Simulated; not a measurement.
# Single-point calculation, with input and output: AlNi₃

AlNi₃ (R-3m, 4 atoms in the cell), computed with DFT, PBE, plane waves, PAW, Ueff = 3 eV on Ni d, no spin polarisation.

The structure was made by a generator, so it may or may not be a known phase.

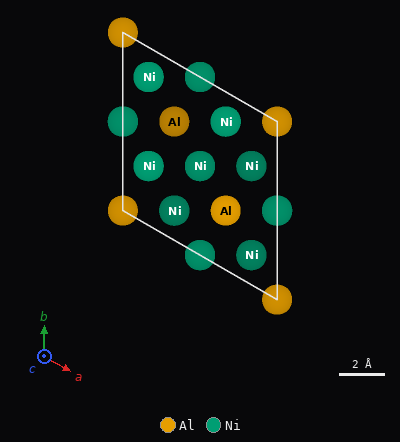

The structure (spheres-only view of the cell 3 times as large as that of the calculation, set on its symmetry axes, along the c axis). An atom can appear more than once, as a periodic image.

Input:
```yaml
crystal:
  lattice:
    - [3.9632796078, 2.2882005485, 0.846483839]
    - [-3.9632796078, 2.2882005485, 0.846483839]
    - [0.0, -4.5764010969, 0.846483839]
  atoms:
    - { symbol: Al, position: [0.5, 0.5, 0.5] }
    - { symbol: Ni, position: [0.5, 0.0, 0.0] }
    - { symbol: Ni, position: [0.0, 0.0, 0.5] }
    - { symbol: Ni, position: [0.0, 0.5, 0.0] }
basis:
  ecutwfc: 420
kpoints:
  mp_grid: { grid: [18, 18, 18] }
hamiltonian:
  xc: pbe
  hubbard: { sites: [{ species: Ni, l: d, u_eff: 3.0 }], double_counting: fll }
scf:
  occupations: { method: gaussian, width: 0.1 }
output:
  forces: true
  eigenvalues: true
  stress: true
```

Launched with:
```bash
dft run input.yaml --threads 4 --pin off --max-ram 8192MiB --backend cpu --events-out ev --progress --plain --runs-dir out
```

The program's output:
```
Al: projections on atomic orbitals take those of the free atom [Ne] 3s2 3p1, of charge +0.00 (hamiltonian.pseudopotentials.projection_atoms); the dataset's partial waves leave at most 3.3e-8 of an orbital's norm unspanned inside its sphere
Ni: projections on atomic orbitals take those of the free atom [Ne] 3s2 3p6 3d8 4s2, of charge +0.00 (hamiltonian.pseudopotentials.projection_atoms); the dataset's partial waves leave at most 1.6e-6 of an orbital's norm unspanned inside its sphere
Engine: dft, x86_64-unknown-linux-gnu
Pseudopotentials: kind: paw
Pseudopotential: Al, paw, valence charge 3, recommended cutoff 420 eV (normal), Al.paw
Pseudopotential: Ni, paw, valence charge 18, recommended cutoff 420 eV (normal), Ni.paw
Functional definition: PBE
  parameter kappa = 0.804
  parameter beta = 0.06672455060314922
  exchange = pbe_x(kappa = kappa, mu = beta*pi^2/3)
  correlation = pbe_c(beta = beta)
Crystal: 4 atoms, lattice volume = 46.059 Å³
Basis set: ecut = 420 eV, 915 PW (Γ), exchange–correlation on 64×64×64 points (8 copies of the dense FFT grid, shifted against one another)
Bands: 35, of which v1, the nominal top of the filled ones, is band 29 counted from 1 (28 counted from 0)
Symmetry: 12 space group operations
Space group: R-3m (ITA 166), of the structure as read, at distance tolerance 3.6e-5 Å
k-points: 580 of 5832
Non-local potential: Al, projectors of the file, l = 0: 2, l = 1: 2, l = 2: 1
Non-local potential: Ni, projectors of the file, l = 0: 3, l = 1: 2, l = 2: 3, l = 3: 1
PAW form: soft (Blöchl's): semilocal exchange-correlation on the pseudo side does not see the compensation charge
PAW one-centre angular grid: Al, 110 points (default); XC on 64 Gauss nodes
PAW one-centre angular grid: Ni, 590 points (default); XC on 64 Gauss nodes
Initial density: superposition of atomic densities (chi_scale 0.1, normalization cell, long waves of neutral atoms under a Hubbard term (reshape's long-wave potential 0.00 eV rms, cloud 2.45 Å wide))
Initial wavefunctions: pseudopotential atomic-orbital guess
Functional: x = pbe(κ = 0.804, μ = 0.2195149727645171), c = pbe(β = 0.06672455060314922)
SCF iter   1: F=—  HF=-18053.996210 eV  |F-HF|=—  |Δ(HF+E_count)|=         —  Δρ=1.42e-1  dr2=7.25e0  ethr=3.10e-3  ⟨swp⟩=4.7  Hψ=66401  notcnv=0  defer=46
preconditioner: auto → Kerker (q_TF=auto, 2.827 Å⁻¹)  [metal: Δε(μ)=0.006 eV  Ē_g=8.105 eV  σ=0.100 eV  W_gap=0.03  n_scr=18 (ndim 8)  ℏωp=31.4 eV  f_vac=0.000  D(μ)=1.98/eV (n_scr^D=18)]
SCF iter   2: F=—  HF=-18053.991959 eV  |F-HF|=—  |Δ(HF+E_count)|=   4.25e-3  Δρ=8.27e-2  dr2=1.44e0  ethr=3.10e-3  ⟨swp⟩=3.0  Hψ=45218  notcnv=0  defer=935
SCF iter   3: F=—  HF=-18053.580906 eV  |F-HF|=—  |Δ(HF+E_count)|=   4.11e-1  Δρ=4.22e-2  dr2=9.86e-1  ethr=2.53e-3  ⟨swp⟩=2.9  Hψ=39550  notcnv=0  defer=864
SCF iter   4: F=—  HF=-18053.440106 eV  |F-HF|=—  |Δ(HF+E_count)|=   1.41e-1  Δρ=1.09e-2  dr2=1.21e-1  ethr=1.73e-3  ⟨swp⟩=2.0  Hψ=24734  notcnv=0  defer=873
SCF iter   5: F=—  HF=-18053.409314 eV  |F-HF|=—  |Δ(HF+E_count)|=   3.08e-2  Δρ=4.01e-3  dr2=1.08e-2  ethr=2.13e-4  ⟨swp⟩=2.0  Hψ=28031  notcnv=0  defer=880
SCF iter   6: F=—  HF=-18053.404264 eV  |F-HF|=—  |Δ(HF+E_count)|=   5.05e-3  Δρ=1.74e-3  dr2=1.24e-3  ethr=1.90e-5  ⟨swp⟩=2.0  Hψ=30743  notcnv=0  defer=876
SCF iter   7: F=—  HF=-18053.404065 eV  |F-HF|=—  |Δ(HF+E_count)|=   1.99e-4  Δρ=1.82e-4  dr2=1.15e-5  ethr=2.17e-6  ⟨swp⟩=2.1  Hψ=24312  notcnv=0  defer=876
SCF iter   8: F=—  HF=-18053.404062 eV  |F-HF|=—  |Δ(HF+E_count)|=   2.20e-6  Δρ=6.56e-5  dr2=1.51e-6  ethr=2.01e-8  ⟨swp⟩=2.2  Hψ=34402  notcnv=0  defer=876
SCF iter   9: F=-18053.404062 eV  HF=-18053.404062 eV  |F-HF|=1.05e-8  |Δ(HF+E_count)|=   2.47e-7  Δρ=1.12e-5  dr2=1.99e-8  ethr=1.75e-10  ⟨swp⟩=9.2  Hψ=96714  notcnv=0
SCF 1 converged in 9 iterations: F = -18053.404062 eV  dr2 = 1.99e-8
  greatest PAW one-centre occupation: 1.001 electrons in one spin orbital (limit 2), on the Ni atom at site 3 (counted from 0), in its partial waves of l = 1
```

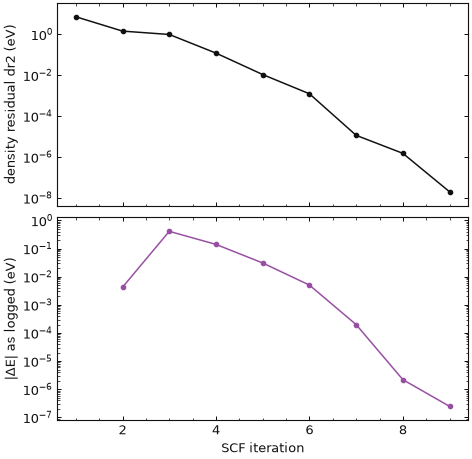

Convergence of the self-consistent field: density residual dr2 and size of the energy change against the SCF iteration. The residual falls at every step.

```
SCF converged after 9 iterations
Free energy (F): -18053.404062 eV
Harris-Foulkes:  -18053.404062 eV  (|F-HF|=1.05e-8)
Internal energy: -18053.387692 eV  (E = F + TS)
E sigma→0 (E₀):  -18053.395877 eV
Entropy (-TS):   -0.016370 eV (-4.092 meV/atom)
Fermi energy:    15.101536 eV
--- Per-component energies (eV) ---
  E_band       = -948.362379
  E_kinetic    = 881.321316
  E_local      = -12379.471518  (includes V_loc(G=0)·N_el)
  E_nonlocal   = 1936.315933
  E_hartree    = 5307.473389
  E_xc         = -294.614411
  E_vxc        = -357.598385  (∫ρ·V_xc dr)
  E_hubbard    = 4.087798  (on-site DFT+U / exact-exchange correction)
  E_vhub       = -32.239471  (the Hubbard potential's part of the band-sum identity)
  E_paw        = -5374.158092  (= ΣΔE_a)
  E_vpaw       = -1611.623696  (= ΣTr[D̂ρ^β])
  E_aug_tail   = 0.001525  (compensation charges beyond the density's cutoff)
  E_ewald      = -8134.343633
  E_smearing   = -0.016370  (= −TS)
  E_closure    = -0.000000  (closes the sum)
  Σ components = -18053.404062   (vs F -18053.404062, Δ=0.00e0)
--- Forces (eV/Å), atoms counted from 1 ---
  atom   1  Al    -0.00000000     0.00000000    -0.00000000
  atom   2  Ni    -0.00000000    -0.00000000    -0.00000000
  atom   3  Ni    -0.00000000    -0.00000000     0.00000000
  atom   4  Ni    -0.00000000    -0.00000000    -0.00000000
  max |Σ_I F_I| component: 5.04e-29 eV/Å
--- Stress (GPa, compression-positive) ---
       -1.398557       0.000000       0.000000
       -0.000000      -1.398557       0.000000
        0.000000       0.000000       0.864895
  P = ⅓ Tr σ = -0.6441 GPa (-6.441 kbar)
--- Band table (eV; the first three rows and the last of 580) ---
  k-point 0: bands = ["-86.6564", "-86.6330", "-86.6330", "-47.1820", "-47.1820", "-47.1125", "-47.0894", "-47.0173", "-47.0173", "-47.0020", "-46.9302", "-46.9302", "5.3498", "10.3981", "11.1869", "11.1869", "12.4319", "12.4319", "12.8653", "13.6143", "13.6143", "13.7101", "13.7101", "13.8983", "14.2462", "14.2462", "14.3953", "14.4496", "14.4496", "15.4382", "16.0554", "18.5221", "20.5737", "20.5737", "28.7242"]
  k-point 1: bands = ["-86.6560", "-86.6327", "-86.6327", "-47.1816", "-47.1812", "-47.1109", "-47.0898", "-47.0200", "-47.0196", "-47.0052", "-46.9313", "-46.9307", "5.4323", "10.4427", "11.2237", "11.2355", "12.4390", "12.4497", "12.8795", "13.3265", "13.4724", "13.6225", "13.7491", "13.8833", "14.2094", "14.2941", "14.3624", "14.5975", "14.6551", "15.2855", "16.4393", "18.5830", "20.6038", "20.6592", "27.3524"]
  k-point 2: bands = ["-86.6546", "-86.6322", "-86.6318", "-47.1807", "-47.1788", "-47.1062", "-47.0909", "-47.0277", "-47.0260", "-47.0144", "-46.9345", "-46.9319", "5.6775", "10.5699", "11.3265", "11.3762", "12.4514", "12.4864", "12.9131", "12.9479", "13.1633", "13.5916", "13.6309", "13.8582", "13.8587", "14.2748", "14.3806", "14.9769", "15.0171", "15.3483", "17.0773", "18.7685", "20.7045", "20.9334", "25.6320"]
  k-point 579: bands = ["-86.6392", "-86.6392", "-86.6179", "-47.2014", "-47.1517", "-47.1517", "-47.1028", "-47.1028", "-47.0722", "-47.0029", "-47.0029", "-46.9062", "9.9732", "10.9882", "10.9882", "11.5480", "11.5480", "12.1690", "12.4091", "13.0812", "13.0812", "14.2032", "14.4637", "14.4637", "14.5221", "14.6100", "14.6100", "15.0727", "15.2916", "15.2916", "18.7057", "19.6860", "19.6860", "23.0769", "23.0769"]
Occupation matrices written to [file]
```

Results in brief:

| quantity | value |
| --- | --- |
| outcome | converged |
| space group (tolerance 0.01 Å) | R-3m (166) |
| electrons treated | 57 |
| free energy | −18053.4041 eV |
| Fermi energy | 15.102 eV |
| gap on the k-point mesh | none (metallic) |
| pressure | −0.64 GPa |
| largest force (length of the vector) | under 0.001 eV/Å |
| hardware | 4 threads of Intel Xeon @ 2.50GHz (Skylake/Cascade Lake), 189 GiB of memory available, shared host |
| wall time | 56 s (CPU time 3.4 min) |
| peak memory | 1.5 GiB |

Remarks:

Settings chosen away from the usual ones: hamiltonian.hubbard set to {"sites": [{"species": "Ni", "l": "d", "u_eff": 3.0}], "double_counting": "fll"}. The run has no spin polarisation, so a magnetic state may lie lower.
